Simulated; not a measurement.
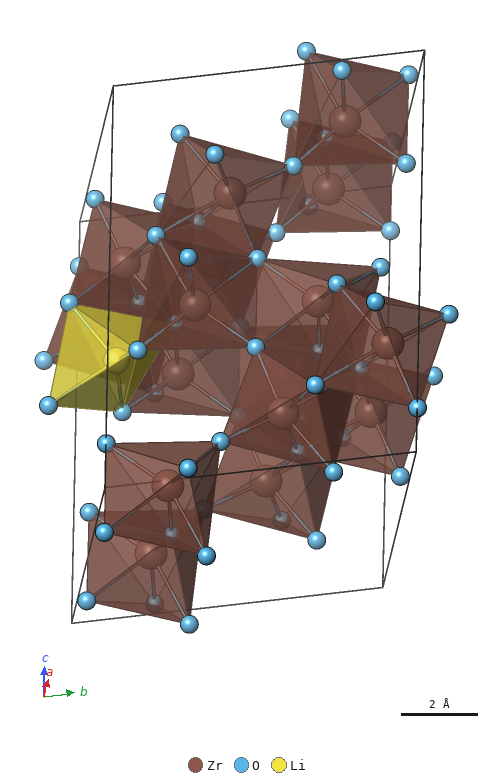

**Figure 1.** The structure as given in the input (polyhedral view of the cell of the calculation, seen at an oblique angle; polyhedra are completed across the faces of the cell). An atom can appear more than once, as a periodic image.

**LiZr$_{16}$O$_{32}$: single-point calculation (part 1 of 3)**

System: LiZr$_{16}$O$_{32}$ (defect cell, 49 atoms in the cell).
Method: DFT PBE, scalar-relativistic, plane waves, PAW, spin-polarised.

The structure derives from a Materials Project entry.

Input file
```yaml
crystal:
  lattice:
    - [1.0e-06, -7.971116, 1.0e-06]
    - [-4.558642, -1.992779, -6.744352]
    - [8.711377, -1.992779, -6.744352]
  atoms:
    - { symbol: Zr, position: [0.0539996246, 0.7934953395, 0.9925224416] }
    - { symbol: Zr, position: [0.2991558041, 0.2969140796, 0.493476598] }
    - { symbol: Zr, position: [0.5537483379, 0.7922806032, 0.9928951662] }
    - { symbol: Zr, position: [0.8063054823, 0.2959244989, 0.4936714835] }
    - { symbol: Zr, position: [0.1970234132, 0.4136556459, 0.7975241276] }
    - { symbol: Zr, position: [0.4482071339, 0.9063031027, 0.2948178176] }
    - { symbol: Zr, position: [0.6981965947, 0.4129999677, 0.7984613397] }
    - { symbol: Zr, position: [0.9520958051, 0.9064619843, 0.2946117792] }
    - { symbol: Zr, position: [0.0536790582, 0.0867087546, 0.7007080865] }
    - { symbol: Zr, position: [0.3034741038, 0.5867985578, 0.1993173443] }
    - { symbol: Zr, position: [0.5513632877, 0.092818545, 0.7025924105] }
    - { symbol: Zr, position: [0.8041454933, 0.5875698235, 0.1988771651] }
    - { symbol: Zr, position: [0.1973291038, 0.7075886189, 0.5045980583] }
    - { symbol: Zr, position: [0.4471935226, 0.2073925069, 0.0045836608] }
    - { symbol: Zr, position: [0.6990049195, 0.7037052198, 0.5028688628] }
    - { symbol: Zr, position: [0.9480338814, 0.2076491171, 0.0040735115] }
    - { symbol: O, position: [0.2184763682, 0.5016484612, 0.6185571736] }
    - { symbol: O, position: [0.4685009256, 0.0031167539, 0.1180806763] }
    - { symbol: O, position: [0.7217044621, 0.5032812267, 0.6197026286] }
    - { symbol: O, position: [0.9713476845, 0.0042543311, 0.1187122893] }
    - { symbol: O, position: [0.0550735264, 0.2475245842, 0.5328764387] }
    - { symbol: O, position: [0.3024596908, 0.7543524303, 0.0376449751] }
    - { symbol: O, position: [0.5520513684, 0.2578162387, 0.5355042833] }
    - { symbol: O, position: [0.8019545715, 0.7550528831, 0.0380902515] }
    - { symbol: O, position: [0.127235228, 0.6197468867, 0.874489846] }
    - { symbol: O, position: [0.4001432205, 0.1101023475, 0.3818438976], spin: 0.2 }
    - { symbol: O, position: [0.6268240278, 0.622107973, 0.8717289356] }
    - { symbol: O, position: [0.854370912, 0.1108665062, 0.3817041742], spin: 0.2 }
    - { symbol: O, position: [0.0381262181, 0.666581638, 0.183284525] }
    - { symbol: O, position: [0.5381105103, 0.6650479336, 0.1833503713] }
    - { symbol: O, position: [0.286526275, 0.1675743311, 0.6849695976] }
    - { symbol: O, position: [0.7877928158, 0.1682832922, 0.6846988371] }
    - { symbol: O, position: [0.2120437569, 0.8377515572, 0.3160555543] }
    - { symbol: O, position: [0.7111290304, 0.8408976824, 0.3163912081], spin: 0.2 }
    - { symbol: O, position: [0.4642992578, 0.3336424459, 0.8110277508] }
    - { symbol: O, position: [0.9635134047, 0.3352410763, 0.81240182] }
    - { symbol: O, position: [0.1249891252, 0.8812106708, 0.6230181434] }
    - { symbol: O, position: [0.3733247235, 0.3801336338, 0.1229467607] }
    - { symbol: O, position: [0.6238456437, 0.9103479435, 0.5945662714] }
    - { symbol: O, position: [0.875388373, 0.3814959642, 0.1229640512] }
    - { symbol: O, position: [0.1992868062, 0.2468134039, 0.9590677103] }
    - { symbol: O, position: [0.4521004646, 0.7362373667, 0.4570373122] }
    - { symbol: O, position: [0.698163116, 0.2481067708, 0.9600921202] }
    - { symbol: O, position: [0.9514877545, 0.7386538441, 0.4577750348] }
    - { symbol: O, position: [0.0305955339, 0.9980907118, 0.8783701267] }
    - { symbol: O, position: [0.2789362087, 0.4962931439, 0.3771303504] }
    - { symbol: O, position: [0.5331027586, 0.9950816144, 0.8763457641] }
    - { symbol: O, position: [0.7847247041, 0.4974745611, 0.3776953529] }
    - { symbol: Li, position: [0.6244951435, 0.06579226, 0.4376831923], spin: 0.2 }
magnetization:
  spin_polarized: true
basis:
  ecutwfc: 420
  fft_grid_basis: typed
kpoints:
  mp_grid: { grid: [2, 2, 1] }
hamiltonian:
  xc: pbe
  pseudopotentials: { kind: paw }
scf:
  occupations: { method: gaussian, width: 0.05 }
output:
  forces: true
  stress: false
  eigenvalues: true
  bader: true
  write_density: true
  volumetric_format: npy
  populations: true
```

Launched with:
```bash
dft run input.yaml --threads 4 --pin off --max-ram 10240MiB --backend cpu --events-out ev --progress --plain --runs-dir out
```

The program's output
```
Engine: dft, aarch64-unknown-linux-gnu
Pseudopotentials: kind: paw
Pseudopotential: Zr, paw, valence charge 12, recommended cutoff 420 eV (normal), Zr.paw
Pseudopotential: O, paw, valence charge 6, recommended cutoff 420 eV (normal), O.paw
Pseudopotential: Li, paw, valence charge 3, recommended cutoff 420 eV (normal), Li.paw
Functional definition: PBE
  parameter kappa = 0.804
  parameter beta = 0.06672455060314922
  exchange = pbe_x(kappa = kappa, mu = beta*pi^2/3)
  correlation = pbe_c(beta = beta)
Crystal: 49 atoms, lattice volume = 713.396 Å³
Basis set: ecut = 420 eV, 13895 PW (Γ), exchange–correlation on 108×120×150 points (8 copies of the dense FFT grid, shifted against one another)
Bands: 243, of which v1, the nominal top of the filled ones, is band 194 counted from 1 (193 counted from 0)
Symmetry: 1 space group operations
Space group: P1 (ITA 1), of the structure as read, at distance tolerance 8.9e-5 Å
Magnetic group: BNS 1.1 (UNI 1), of the structure as read, at distance tolerance 8.9e-5 Å
k-points: 4
Non-local potential: Zr, projectors of the file, l = 0: 3, l = 1: 2, l = 2: 2, l = 3: 2
Non-local potential: O, projectors of the file, l = 0: 2, l = 1: 2, l = 2: 1
Non-local potential: Li, projectors of the file, l = 0: 3, l = 1: 2, l = 2: 1
PAW form: soft (Blöchl's): semilocal exchange-correlation on the pseudo side does not see the compensation charge
PAW one-centre angular grid: Zr, 590 points (default); XC on 64 Gauss nodes
PAW one-centre angular grid: O, 110 points (default); XC on 64 Gauss nodes
PAW one-centre angular grid: Li, 110 points (default); XC on 64 Gauss nodes
Initial density: superposition of atomic densities (chi_scale 0.1, normalization cell, long waves kept (reshape's long-wave potential 0.08 eV rms))
Starting moments: Σ|m| = 0.8 μB on 4 of 49 sites
Initial wavefunctions: pseudopotential atomic-orbital guess
Functional: x = pbe(κ = 0.804, μ = 0.2195149727645171), c = pbe(β = 0.06672455060314922)
SCF iter   1: F=—  HF=-85386.011696 eV  |F-HF|=—  |Δ(HF+E_count)|=         —  Δρ=2.78e-2 (↑2.78e-2 ↓2.72e-2)  dr2=2.70e1  dr2_m=8.84e-2  M=0.001 μB ∫|m|=0.103 μB  β_m=0.30  ethr=3.10e-3  ⟨swp⟩=5.0  Hψ=7355  notcnv=0  defer=48
Mixer restart at iter 1: flushing history
preconditioner: auto → Resta (q_TF=auto, 2.464 Å⁻¹)  ε∞=5.0  [insulator: Δε(μ)=0.204 eV  Ē_g=11.098 eV  σ=0.050 eV  W_gap=1.00  n_scr=172 (ndim 8)  ℏωp=22.3 eV  f_vac=0.045  D(μ)=0.13/eV (n_scr^D=0)  ε∞_Penn≈5.0]
spin=Collinear: Resta preconditioning applied to the charge; magnetization (m = ρ↑ − ρ↓) channel mixes plain (no charge-response kernel on spin).
SCF iter   2: F=—  HF=-85384.191037 eV  |F-HF|=—  |Δ(HF+E_count)|=    1.82e0  Δρ=1.94e-2 (↑1.89e-2 ↓1.94e-2)  dr2=1.34e1  dr2_m=4.71e-2  M=0.024 μB ∫|m|=0.081 μB  β_m=0.57  ethr=3.10e-3  ⟨swp⟩=3.0  Hψ=3158  notcnv=0  defer=328
SCF iter   3: F=—  HF=-85386.952644 eV  |F-HF|=—  |Δ(HF+E_count)|=    2.76e0  Δρ=7.17e-3 (↑7.17e-3 ↓7.06e-3)  dr2=2.49e0  dr2_m=2.61e-3  M=0.022 μB ∫|m|=0.044 μB  β_m=0.61  ethr=3.10e-3  ⟨swp⟩=2.0  Hψ=2870  notcnv=0  defer=328
SCF iter   4: F=—  HF=-85386.648356 eV  |F-HF|=—  |Δ(HF+E_count)|=   3.04e-1  Δρ=3.54e-3 (↑3.51e-3 ↓3.54e-3)  dr2=3.65e-1  dr2_m=1.09e-4  M=0.025 μB ∫|m|=0.031 μB  β_m=0.74  ethr=6.44e-4  ⟨swp⟩=2.5  Hψ=3174  notcnv=0  defer=318
SCF iter   5: F=—  HF=-85386.854346 eV  |F-HF|=—  |Δ(HF+E_count)|=   2.06e-1  Δρ=1.68e-3 (↑1.68e-3 ↓1.66e-3)  dr2=1.83e-1  dr2_m=1.35e-5  M=0.018 μB ∫|m|=0.025 μB  β_m=0.74  ethr=9.42e-5  ⟨swp⟩=2.0  Hψ=3044  notcnv=0  defer=318
SCF iter   6: F=—  HF=-85386.888191 eV  |F-HF|=—  |Δ(HF+E_count)|=   3.38e-2  Δρ=9.27e-4 (↑9.27e-4 ↓9.08e-4)  dr2=5.48e-2  dr2_m=7.28e-6  M=0.019 μB ∫|m|=0.024 μB  β_m=0.72  ethr=4.74e-5  ⟨swp⟩=2.0  Hψ=2644  notcnv=0  defer=318
SCF iter   7: F=—  HF=-85386.898457 eV  |F-HF|=—  |Δ(HF+E_count)|=   1.03e-2  Δρ=4.37e-4 (↑4.22e-4 ↓4.37e-4)  dr2=8.94e-3  dr2_m=3.19e-6  M=0.019 μB ∫|m|=0.023 μB  β_m=0.82  ethr=1.42e-5  ⟨swp⟩=2.0  Hψ=2527  notcnv=0  defer=318
SCF iter   8: F=—  HF=-85386.910553 eV  |F-HF|=—  |Δ(HF+E_count)|=   1.21e-2  Δρ=2.21e-4 (↑2.21e-4 ↓2.21e-4)  dr2=2.02e-3  dr2_m=1.75e-7  M=0.019 μB ∫|m|=0.022 μB  β_m=0.74  ethr=2.31e-6  ⟨swp⟩=2.0  Hψ=2842  notcnv=0  defer=318
SCF iter   9: F=—  HF=-85386.911794 eV  |F-HF|=—  |Δ(HF+E_count)|=   1.24e-3  Δρ=8.89e-5 (↑8.89e-5 ↓8.84e-5)  dr2=2.72e-4  dr2_m=4.82e-8  M=0.018 μB ∫|m|=0.021 μB  β_m=0.78  ethr=5.21e-7  ⟨swp⟩=2.0  Hψ=2911  notcnv=0  defer=318
SCF iter  10: F=—  HF=-85386.912264 eV  |F-HF|=—  |Δ(HF+E_count)|=   4.70e-4  Δρ=3.45e-5 (↑3.45e-5 ↓3.43e-5)  dr2=4.79e-5  dr2_m=2.74e-8  M=0.017 μB ∫|m|=0.021 μB  β_m=0.89  ethr=7.02e-8  ⟨swp⟩=2.0  Hψ=2788  notcnv=0  defer=318
SCF iter  11: F=—  HF=-85386.912414 eV  |F-HF|=—  |Δ(HF+E_count)|=   1.50e-4  Δρ=2.86e-5 (↑2.85e-5 ↓2.86e-5)  dr2=2.49e-5  dr2_m=1.95e-8  M=0.017 μB ∫|m|=0.020 μB  β_m=0.81  ethr=1.24e-8  ⟨swp⟩=2.0  Hψ=2940  notcnv=0  defer=318
SCF iter  12: F=—  HF=-85386.912428 eV  |F-HF|=—  |Δ(HF+E_count)|=   1.35e-5  Δρ=1.23e-5 (↑1.22e-5 ↓1.23e-5)  dr2=4.18e-6  dr2_m=1.76e-8  M=0.016 μB ∫|m|=0.019 μB  β_m=0.76  ethr=6.45e-9  ⟨swp⟩=2.0  Hψ=2953  notcnv=0  defer=318
SCF iter  13: F=—  HF=-85386.912430 eV  |F-HF|=—  |Δ(HF+E_count)|=   1.92e-6  Δρ=4.20e-6 (↑4.20e-6 ↓3.99e-6)  dr2=4.94e-7  dr2_m=1.61e-8  M=0.016 μB ∫|m|=0.019 μB  β_m=0.86  ethr=1.08e-9  ⟨swp⟩=2.0  Hψ=2920  notcnv=0  defer=318
SCF iter  14: F=—  HF=-85386.912431 eV  |F-HF|=—  |Δ(HF+E_count)|=   7.00e-7  Δρ=2.98e-6 (↑2.81e-6 ↓2.98e-6)  dr2=2.07e-7  dr2_m=1.43e-8  M=0.015 μB ∫|m|=0.018 μB  β_m=0.79  ethr=1.28e-10  ⟨swp⟩=2.0  Hψ=2974  notcnv=0  defer=318
SCF iter  15: F=—  HF=-85386.912431 eV  |F-HF|=—  |Δ(HF+E_count)|=   6.80e-8  Δρ=1.88e-6 (↑1.63e-6 ↓1.88e-6)  dr2=4.75e-8  dr2_m=1.34e-8  M=0.015 μB ∫|m|=0.017 μB  β_m=0.86  ethr=5.35e-11  ⟨swp⟩=2.0  Hψ=2973  notcnv=0  defer=318
SCF iter  16: F=—  HF=-85386.912431 eV  |F-HF|=—  |Δ(HF+E_count)|=   6.02e-8  Δρ=1.69e-6 (↑1.69e-6 ↓1.41e-6)  dr2=4.20e-8  dr2_m=1.25e-8  M=0.014 μB ∫|m|=0.017 μB  β_m=0.93  ethr=1.23e-11  ⟨swp⟩=2.0  Hψ=3390  notcnv=0  defer=318
SCF iter  17: F=—  HF=-85386.912431 eV  |F-HF|=—  |Δ(HF+E_count)|=   4.74e-8  Δρ=1.46e-6 (↑1.39e-6 ↓1.46e-6)  dr2=1.45e-8  dr2_m=1.12e-8  M=0.013 μB ∫|m|=0.016 μB  β_m=0.97  ethr=1.09e-11  ⟨swp⟩=2.0  Hψ=3377  notcnv=0  defer=318
SCF iter  18: F=—  HF=-85386.912431 eV  |F-HF|=—  |Δ(HF+E_count)|=   3.49e-8  Δρ=1.46e-6 (↑1.42e-6 ↓1.46e-6)  dr2=1.37e-8  dr2_m=1.03e-8  M=0.013 μB ∫|m|=0.015 μB  β_m=0.98  ethr=3.75e-12  ⟨swp⟩=2.0  Hψ=3494  notcnv=0  defer=318
SCF iter  19: F=—  HF=-85386.912431 eV  |F-HF|=—  |Δ(HF+E_count)|=   9.67e-8  Δρ=1.18e-6 (↑1.14e-6 ↓1.18e-6)  dr2=4.75e-9  dr2_m=7.73e-9  M=0.011 μB ∫|m|=0.013 μB  β_m=0.99  ethr=3.54e-12  ⟨swp⟩=2.9  Hψ=3892  notcnv=0  defer=318
SCF iter  20: F=—  HF=-85386.912431 eV  |F-HF|=—  |Δ(HF+E_count)|=   6.24e-8  Δρ=1.08e-6 (↑1.08e-6 ↓1.02e-6)  dr2=4.68e-9  dr2_m=6.11e-9  M=0.010 μB ∫|m|=0.012 μB  β_m=1.00  ethr=1.23e-12  ⟨swp⟩=3.0  Hψ=3956  notcnv=0  defer=318
SCF iter  21: F=—  HF=-85386.912431 eV  |F-HF|=—  |Δ(HF+E_count)|=   1.09e-7  Δρ=7.87e-7 (↑7.87e-7 ↓7.48e-7)  dr2=2.71e-9  dr2_m=3.28e-9  M=0.007 μB ∫|m|=0.009 μB  β_m=1.00  ethr=1.21e-12  ⟨swp⟩=3.5  Hψ=5043  notcnv=0  defer=318
SCF iter  22: F=-85386.912431 eV  HF=-85386.912431 eV  |F-HF|=1.03e-9  |Δ(HF+E_count)|=   1.17e-7  Δρ=4.01e-7 (↑4.01e-7 ↓3.91e-7)  dr2=3.26e-9  dr2_m=3.34e-10  M=0.002 μB ∫|m|=0.002 μB  ethr=1.00e-12  ⟨swp⟩=10.5  Hψ=11270  notcnv=0
SCF 1 converged in 22 iterations: F = -85386.912431 eV  dr2 = 3.26e-9
  greatest PAW one-centre occupation: 1.000 electrons in one spin orbital (limit 2), on the Li atom at site 48 (counted from 0), in its partial waves of l = 0
```

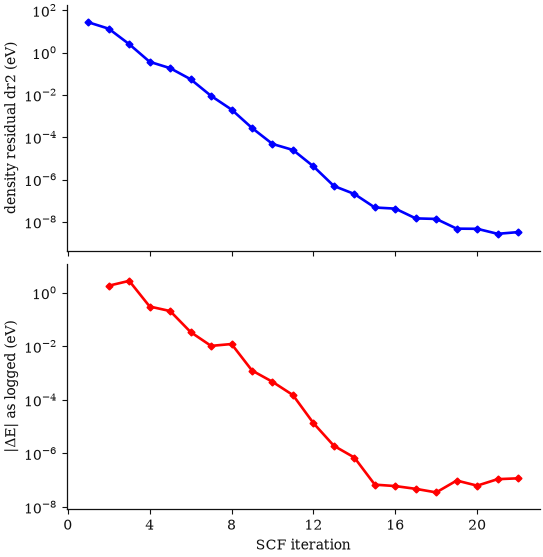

**Figure 2.** Convergence of the self-consistent field: density residual dr2 and size of the energy change against the SCF iteration. The residual falls almost steadily, with no more than small rises.

Cost: the run behind this (49 atoms in its input) needed 5.7 min on 4 threads of Arm Neoverse N1, with a peak memory of 3.6 GiB. The host was shared, and the program was a development build.
